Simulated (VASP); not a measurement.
# Te: what each functional gives, and what it costs, part 3 of 6

Wanted: bands and gap of Te from one functional after another. LASPH is on for some levels and off for others; the table marks which. The start is a cell from a database of measured crystal structures.

VASP 6.6.1, plane waves and PAW; the level of theory is named at each step.

Still holding for the runs below: Spin-orbit coupling is off here; with elements this heavy it splits and shifts levels by tenths of an eV or more.

So far, least gap on mesh and path (eV): step 2 (bands, level LDA, k 4×4×3) 0.0600; step 3 (bands, level PBEsol, k 4×4×3) 0.0713; step 5 (bands, level r2SCAN, k 4×4×3) 0.296; step 6 (bands, level TB-mBJ, k 4×4×3) 0.370.

## 7. Bands with TPSS, k 4×4×3

This step: TPSS; plane waves and PAW (Te) (VASP 6.6.1).

TPSS is an older meta-GGA.

Contents of INCAR:

```
SYSTEM = Te
PREC = Accurate
ENCUT = 400
EDIFF = 1E-06
NELM = 100
ISMEAR = 0
SIGMA = 0.02
LREAL = .FALSE.
ALGO = Normal
METAGGA = TPSS
LASPH = .TRUE.
NBANDS = 22
LORBIT = 11
LWAVE = .FALSE.
LCHARG = .FALSE.
KPAR = 4
```

Contents of POSCAR:

```
Te
1.0
    4.4572000000      0.0000000000      0.0000000000
   -2.2286000000      3.8600484297      0.0000000000
    0.0000000000      0.0000000000      5.9290000000
Te
3
Direct
    0.2633000000      0.0000000000      0.3333333333
    0.0000000000      0.2633000000      0.6666666667
    0.7367000000      0.7367000000      0.0000000000
```

Contents of KPOINTS:

```
Automatic mesh
0
Gamma
4 4 3
0 0 0
```

Contents of KPOINTS_OPT:

```
Line mode
16
Line-mode
Reciprocal
  0.00000000   0.00000000   0.00000000 GAMMA
  0.50000000   0.00000000   0.00000000 M

  0.50000000   0.00000000   0.00000000 M
  0.33333333   0.33333333   0.00000000 K

  0.33333333   0.33333333   0.00000000 K
  0.00000000   0.00000000   0.00000000 GAMMA

  0.00000000   0.00000000   0.00000000 GAMMA
  0.00000000   0.00000000   0.50000000 A

  0.00000000   0.00000000   0.50000000 A
  0.50000000   0.00000000   0.50000000 L

  0.50000000   0.00000000   0.50000000 L
  0.33333333   0.33333333   0.50000000 H

  0.33333333   0.33333333   0.50000000 H
  0.00000000   0.00000000   0.50000000 A

  0.50000000   0.00000000   0.50000000 L
  0.50000000   0.00000000   0.00000000 M

  0.33333333   0.33333333   0.00000000 K
  0.33333333   0.33333333   0.50000000 H
```

The projector-augmented-wave data sets are Te (PBE family, release 64).

Command:

```console
mpirun -np 4 vasp_std
```

Numbers of over 12 decimals in the logs are rounded to 6 here.

The log of the run:

```text
[... set-up lines as in an earlier step ...]
 entering main loop
       N       E                     dE             d eps       ncg     rms          rms(c)
DAV:   1     0.324223357552E+02    0.32422E+02   -0.53274E+03   396   0.541E+02
DAV:   2    -0.306241793450E+02   -0.63047E+02   -0.59324E+02   506   0.104E+02
DAV:   3    -0.344543793075E+02   -0.38302E+01   -0.37997E+01   488   0.264E+01
DAV:   4    -0.345133497401E+02   -0.58970E-01   -0.58963E-01   474   0.384E+00
[...]
DAV:  10    -0.332162737805E+02    0.14627E-04   -0.67117E-05   464   0.396E-02    0.112E-01
DAV:  11    -0.332162746173E+02   -0.83676E-06   -0.12655E-05   462   0.171E-02    0.132E-02
DAV:  12    -0.332162755550E+02   -0.93774E-06   -0.22076E-06   476   0.690E-03
   1 F= -.33216276E+02 E0= -.33216276E+02  d E =-.288062E-20
 Start KPOINTS_OPT (optional k-point list driver)
k-point batch [1-9\144]
       N       E                     dE             ncg
DAV:   1     0.748474078945E+03    0.10878E+03      396
DAV:   2     0.127177041937E+03   -0.62130E+03      546
DAV:   3     0.820307553187E+02   -0.45146E+02      444
DAV:   4     0.813113885122E+02   -0.71937E+00      470
DAV:   5     0.812926507695E+02   -0.18738E-01      444
DAV:   6     0.812917694204E+02   -0.88135E-03      518
DAV:   7     0.812917560613E+02   -0.13359E-04      456
DAV:   8     0.812917557283E+02   -0.33295E-06      364
[...]
k-point batch [136-144\144]
       N       E                     dE             ncg
DAV:   1     0.610482387938E+03   -0.37379E+04      396
DAV:   2     0.487042202632E+02   -0.56178E+03      508
DAV:   3     0.162402958474E+02   -0.32464E+02      498
DAV:   4     0.156639356963E+02   -0.57636E+00      506
DAV:   5     0.156528283422E+02   -0.11107E-01      498
DAV:   6     0.156523453608E+02   -0.48298E-03      542
DAV:   7     0.156523357190E+02   -0.96418E-05      466
DAV:   8     0.156523352664E+02   -0.45261E-06      358
```

Wall time 3.1 min (4 MPI ranks of AMD EPYC 7R43, shared host); peak memory 0.68 GiB; 12 min of CPU time.

From OUTCAR (step 7):

```text
  Total        0.9387598      0.9387598      1.2572169     -0.0000000     -0.0000000      0.0000000
  in kB       14.7444554     14.7444554     19.7462425     -0.0000000     -0.0000000      0.0000000
  external PRESSURE =      16.4117177 kB  Pullay stress =       0.0000000 kB

 POSITION                                       TOTAL-FORCE (eV/Angst)
 -----------------------------------------------------------------------------------
      1.17358      0.00000      1.97633         0.206828      0.000000      0.000000
     -0.58679      1.01635      3.95267        -0.103414      0.179119     -0.000000
      1.64181      2.84370      0.00000        -0.103414     -0.179119     -0.000000
 -----------------------------------------------------------------------------------
    total drift:                               -0.000000     -0.000000     -0.000000

  FREE ENERGIE OF THE ION-ELECTRON SYSTEM (eV)
  ---------------------------------------------------
  free  energy   TOTEN  =       -33.2162755550 eV

  energy  without entropy=      -33.2162755550  energy(sigma->0) =      -33.21627556

[... 2 parts as in an earlier step ...]

[... 1 further part left out ...]
[key lines of the parts left out:]
E-fermi :   5.6944
```

The electronic bands at the labelled points (eV, zero at the valence-band top; v1 is the highest filled band, c1 the lowest empty one):

| point | v4 | v3 | v2 | v1 | c1 | c2 | c3 | c4 |
| --- | --- | --- | --- | --- | --- | --- | --- | --- |
| Γ | -2.80 | -1.71 | -1.71 | -0.79 | 1.06 | 1.06 | 1.70 | 4.96 |
| M | -3.59 | -3.55 | -1.17 | -0.89 | 0.97 | 1.09 | 3.00 | 3.82 |
| K | -3.13 | -3.13 | -2.92 | -2.69 | 2.92 | 2.92 | 3.28 | 4.83 |
| Γ | -2.80 | -1.71 | -1.71 | -0.79 | 1.06 | 1.06 | 1.70 | 4.96 |
| A | -2.68 | -1.41 | -1.12 | -1.12 | 0.57 | 0.64 | 0.64 | 4.06 |
| L | -3.70 | -2.45 | -2.11 | -0.25 | 0.81 | 1.97 | 2.60 | 4.56 |
| H | -5.07 | -1.09 | -0.03 | -0.03 | 0.19 | 1.52 | 1.52 | 5.85 |
| A | -2.68 | -1.41 | -1.12 | -1.12 | 0.57 | 0.64 | 0.64 | 4.06 |
| jump to L | -3.70 | -2.45 | -2.11 | -0.25 | 0.81 | 1.97 | 2.60 | 4.56 |
| M | -3.59 | -3.55 | -1.17 | -0.89 | 0.97 | 1.09 | 3.00 | 3.82 |
| jump to K | -3.13 | -3.13 | -2.92 | -2.69 | 2.92 | 2.92 | 3.28 | 4.83 |
| H | -5.07 | -1.09 | -0.03 | -0.03 | 0.19 | 1.52 | 1.52 | 5.85 |

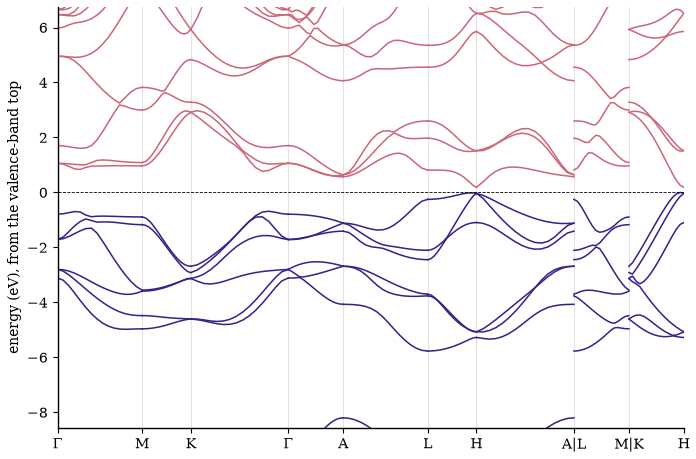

Electronic bands along the path; lines of filled and empty bands in two colours.

The gap is 0.19 eV, indirect. So small a gap away from the labelled points may be a crossing that the sampling misses. Against LDA that is +0.13 eV; this run took 3.9 times the core time.

## 8. Starting orbitals for the hybrid with PBE, k 4×4×3

This step: PBE; plane waves and PAW (Te) (VASP 6.6.1).

A hybrid converges badly from random orbitals, so a cheap semilocal run writes a WAVECAR on the same mesh first.

Contents of INCAR:

```
SYSTEM = Te
PREC = Accurate
ENCUT = 400
EDIFF = 1E-05
NELM = 100
ISMEAR = 0
SIGMA = 0.02
LREAL = .FALSE.
ALGO = Normal
GGA = PE
NBANDS = 15
LORBIT = 11
LWAVE = .TRUE.
LCHARG = .FALSE.
KPAR = 4
```

POSCAR is that of step 7.

KPOINTS is that of step 7.

Command:

```console
mpirun -np 4 vasp_std
```

The log of the run:

```text
[... set-up lines as in an earlier step ...]
 entering main loop
       N       E                     dE             d eps       ncg     rms          rms(c)
DAV:   1     0.628398331147E+02    0.62840E+02   -0.55532E+03   270   0.774E+02
DAV:   2    -0.551891188582E+01   -0.68359E+02   -0.65164E+02   361   0.129E+02
DAV:   3    -0.931879884928E+01   -0.37999E+01   -0.37867E+01   333   0.348E+01
DAV:   4    -0.939234007614E+01   -0.73541E-01   -0.73538E-01   403   0.554E+00
DAV:   5    -0.939271337786E+01   -0.37330E-03   -0.37330E-03   368   0.359E-01    0.124E+01
DAV:   6    -0.936901040005E+01    0.23703E-01   -0.21390E-02   347   0.904E-01    0.783E+00
DAV:   7    -0.936461641557E+01    0.43940E-02   -0.46952E-02   326   0.135E+00    0.311E-01
DAV:   8    -0.936375787802E+01    0.85854E-03   -0.88518E-03   305   0.542E-01    0.198E-01
DAV:   9    -0.936379334586E+01   -0.35468E-04   -0.24998E-04   404   0.107E-01    0.132E-01
DAV:  10    -0.936384495703E+01   -0.51611E-04   -0.57445E-05   340   0.495E-02    0.262E-02
DAV:  11    -0.936383734358E+01    0.76135E-05   -0.23836E-05   302   0.305E-02
   1 F= -.93638373E+01 E0= -.93638373E+01  d E =-.147751E-29
 writing wavefunctions
```

It took 8.2 s on 4 MPI ranks; peak memory 0.58 GiB.

OUTCAR, selected parts (step 8):

```text
   k-points           NKPTS =      9   k-points in BZ     NKDIM =      9   number of bands    NBANDS=     15

   NELECT =      18.0000    total number of electrons

 E-fermi :   5.7982

 k-point     1 :       0.0000    0.0000    0.0000
  band No.  band energies     occupation
    ...
      5       3.1244      2.00000
      6       3.1244      2.00000
      7       4.2694      2.00000
      8       4.2694      2.00000
      9       5.1804      2.00000
     10       6.9459      0.00000
     11       6.9459      0.00000
     12       7.5827      0.00000
     13      10.8567      0.00000
     14      10.8567      0.00000
    ...

  Total        1.3045883      1.3045883      1.4427603      0.0000000     -0.0000000      0.0000000
  in kB       20.4902729     20.4902729     22.6604458      0.0000000     -0.0000000      0.0000000
  external PRESSURE =      21.2136638 kB  Pullay stress =       0.0000000 kB

 POSITION                                       TOTAL-FORCE (eV/Angst)
 -----------------------------------------------------------------------------------
      1.17358      0.00000      1.97633         0.318710      0.000000     -0.000000
     -0.58679      1.01635      3.95267        -0.159355      0.276011      0.000000
      1.64181      2.84370      0.00000        -0.159355     -0.276011      0.000000
 -----------------------------------------------------------------------------------
    total drift:                               -0.000000     -0.000001     -0.000000

  FREE ENERGIE OF THE ION-ELECTRON SYSTEM (eV)
  ---------------------------------------------------
  free  energy   TOTEN  =        -9.3638373436 eV

  energy  without entropy=       -9.3638373436  energy(sigma->0) =       -9.36383734

[... 8 parts as in an earlier step ...]

[... 8 further parts left out ...]
```

The gap is read on the k-mesh alone, so it is an upper bound where the band edges lie off the mesh.

A gap read on the k-mesh alone can miss the band edges.

This step gave:

```yaml
scf_cycles: 11
bands: 15
free_energy_toten: -9.364 eV
fermi_energy: 5.798 eV
pressure: 2.121 GPa
valence_top_at_k: 0.25, 0.25, 0.3333
conduction_bottom_at_k: 0, 0, 0.3333
least_direct_gap_at_k: 0.25, 0.25, 0.3333
gap_on_the_k_mesh: 0.8944 eV
least_direct_gap_on_the_k_mesh: 1.044 eV
```

Force by atom:

| atom | x (eV/Å) | y (eV/Å) | z (eV/Å) | size |
| --- | --- | --- | --- | --- |
| Te1 | 0.319 | 0.000 | 0.000 | 0.319 |
| Te2 | -0.159 | 0.276 | 0.000 | 0.319 |
| Te3 | -0.159 | -0.276 | 0.000 | 0.319 |

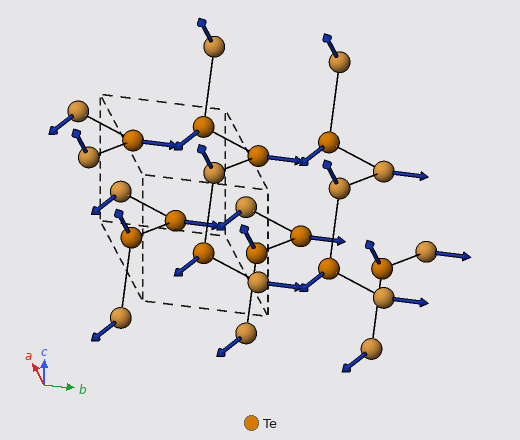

Force as arrows, the longest 0.319 eV/Å. 1×2×1 cells are drawn. Some periodic images of atoms are drawn too.

## 9. Bands with HSE06, k 4×4×3

This step: HSE06; plane waves and PAW (Te) (VASP 6.6.1).

HSE06 mixes in a quarter of exact exchange at short range, at far higher cost; in semiconductors this cures much of the gap error, while metals seldom gain.

Contents of INCAR:

```
SYSTEM = Te
PREC = Accurate
ENCUT = 400
EDIFF = 1E-06
NELM = 100
ISMEAR = 0
SIGMA = 0.02
LREAL = .FALSE.
ALGO = Normal
LHFCALC = .TRUE.
AEXX = 0.25
GGA = PE
HFSCREEN = 0.2
LASPH = .TRUE.
NBANDS = 15
PRECFOCK = Fast
LORBIT = 11
LWAVE = .FALSE.
LCHARG = .FALSE.
KPAR = 4
```

POSCAR is that of step 8.

KPOINTS is that of step 8.

Changes to KPOINTS_OPT since step 7:

```diff
@@ -1,3 +1,3 @@
 Line mode
-16
+6
 Line-mode
```

The WAVECAR or CHGCAR of an earlier step is read.

Command:

```console
mpirun -np 4 vasp_std
```

The log of the run:

```text
[banner, memory and clock lines left out]
running    4 mpi-ranks, on    1 nodes
[...]
LDA part: xc-table for (Slater+PW92), standard interpolation
 found WAVECAR, reading the header
 POSCAR, INCAR and KPOINTS ok, starting setup
[...]
reading WAVECAR
 the WAVECAR file was read successfully
 initial charge from wavefunction
 entering main loop
       N       E                     dE             d eps       ncg     rms          rms(c)
DAV:   1    -0.118818772234E+02   -0.11882E+02   -0.26245E+00   270   0.106E+01    0.208E+01
DAV:   2    -0.118987388882E+02   -0.16862E-01   -0.53214E-02   356   0.171E+00    0.140E+01
DAV:   3    -0.118975616495E+02    0.11772E-02   -0.24941E-03   402   0.289E-01    0.897E+00
DAV:   4    -0.118970448618E+02    0.51679E-03   -0.47622E-04   347   0.120E-01    0.544E+00
DAV:   5    -0.118969035069E+02    0.14135E-03   -0.13633E-04   333   0.650E-02    0.328E+00
DAV:   6    -0.118968694247E+02    0.34082E-04   -0.34352E-05   340   0.337E-02    0.197E+00
DAV:   7    -0.118968631773E+02    0.62474E-05   -0.95754E-06   326   0.183E-02    0.118E+00
DAV:   8    -0.118968637169E+02   -0.53952E-06   -0.25340E-06   270   0.102E-02
   1 F= -.11896864E+02 E0= -.11896864E+02  d E =-.146741E-27
 Start KPOINTS_OPT (optional k-point list driver)
k-point batch [1-9\54]
       N       E                     dE             ncg
DAV:   1     0.637133627592E+03   -0.19741E+04      270
DAV:   2    -0.176137477839E+02   -0.65475E+03      354
DAV:   3    -0.953668201145E+02   -0.77753E+02      333
DAV:   4    -0.976300409327E+02   -0.22632E+01      419
DAV:   5    -0.976551501906E+02   -0.25109E-01      347
DAV:   6    -0.976554425270E+02   -0.29234E-03      405
DAV:   7    -0.976554463085E+02   -0.37815E-05      264
DAV:   8    -0.976554463854E+02   -0.76944E-07      254
[...]
k-point batch [46-54\54]
       N       E                     dE             ncg
DAV:   1     0.533894521013E+03   -0.37762E+04      270
DAV:   2    -0.706689059557E+02   -0.60456E+03      347
DAV:   3    -0.134350688311E+03   -0.63682E+02      326
DAV:   4    -0.136363316876E+03   -0.20126E+01      412
DAV:   5    -0.136387250116E+03   -0.23933E-01      340
DAV:   6    -0.136387512712E+03   -0.26260E-03      384
DAV:   7    -0.136387516165E+03   -0.34524E-05      262
DAV:   8    -0.136387516248E+03   -0.83456E-07      240
```

Run time: 7.2 min. Hardware: 4 MPI ranks; peak memory 0.99 GiB; 28 min of CPU time.

Parts of OUTCAR (step 9):

```text
 POSITION                                       TOTAL-FORCE (eV/Angst)
 -----------------------------------------------------------------------------------
      1.17358      0.00000      1.97633        -0.164377     -0.000000     -0.000000
     -0.58679      1.01635      3.95267         0.082188     -0.142355      0.000000
      1.64181      2.84370      0.00000         0.082188      0.142355      0.000000
 -----------------------------------------------------------------------------------
    total drift:                               -0.000001     -0.000001     -0.000000

  FREE ENERGIE OF THE ION-ELECTRON SYSTEM (eV)
  ---------------------------------------------------
  free  energy   TOTEN  =       -11.8968637169 eV

  energy  without entropy=      -11.8968637169  energy(sigma->0) =      -11.89686372

[... 1 part as in an earlier step ...]

[... 2 further parts left out ...]
[key lines of the parts left out:]
E-fermi :   5.3766
```

The k-mesh is coarse for exact exchange; levels may shift by about 0.1 eV on a finer one.

The electronic bands at the labelled points (eV, zero at the valence-band top; v1 is the highest filled band, c1 the lowest empty one):

| point | v4 | v3 | v2 | v1 | c1 | c2 | c3 | c4 |
| --- | --- | --- | --- | --- | --- | --- | --- | --- |
| Γ | -2.99 | -1.87 | -1.87 | -0.89 | 1.56 | 1.56 | 2.29 | 5.61 |
| M | -3.92 | -3.84 | -1.22 | -0.97 | 1.42 | 1.56 | 3.60 | 4.55 |
| K | -3.37 | -3.37 | -3.11 | -2.92 | 3.55 | 3.55 | 3.95 | 5.52 |
| Γ | -2.99 | -1.87 | -1.87 | -0.89 | 1.56 | 1.56 | 2.29 | 5.61 |
| A | -2.91 | -1.57 | -1.22 | -1.22 | 1.00 | 1.10 | 1.10 | 4.66 |
| L | -3.99 | -2.63 | -2.27 | -0.23 | 1.25 | 2.53 | 3.20 | 5.26 |
| H | -5.52 | -1.18 | -0.02 | -0.02 | 0.59 | 2.02 | 2.02 | 6.59 |
| A | -2.91 | -1.57 | -1.22 | -1.22 | 1.00 | 1.10 | 1.10 | 4.66 |
| jump to L | -3.99 | -2.63 | -2.27 | -0.23 | 1.25 | 2.53 | 3.20 | 5.26 |
| M | -3.92 | -3.84 | -1.22 | -0.97 | 1.42 | 1.56 | 3.60 | 4.55 |
| jump to K | -3.37 | -3.37 | -3.11 | -2.92 | 3.55 | 3.55 | 3.95 | 5.52 |
| H | -5.52 | -1.18 | -0.02 | -0.02 | 0.59 | 2.02 | 2.02 | 6.59 |

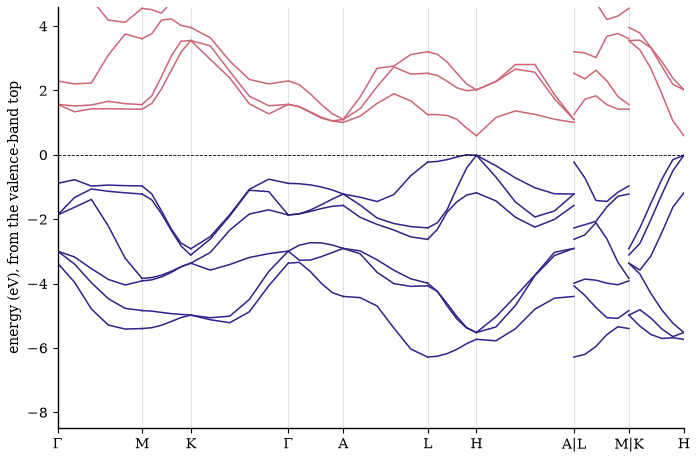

Electronic bands along the path; lines of filled and empty bands in two colours.

The gap is 0.59 eV, indirect. The direct gap lies only 0.015 eV higher. Against LDA that is +0.53 eV; this run took 9.0 times the core time, on fewer points of the path.

[end of part 3 of 6]

[Lines on the potential files, build, host, timing and source positions are cut from VASP's logs without a mark.]

[Logs are printed without paths, hosts, clocks, repeated set-up lines and the standing remarks that a program may print on its own settings, such as how far it seeks lower states.]

[Hosts, paths, dates, database ids (printed as entryN), source tags and the programs' standing remarks are cut or masked in the printed files.]

[A measured line is paired with the nearest computed mode of its activity, which favours agreement.]

[In band tables of VASP the shares of atoms and orbitals are scaled to a sum of 1 inside the atoms' spheres.]
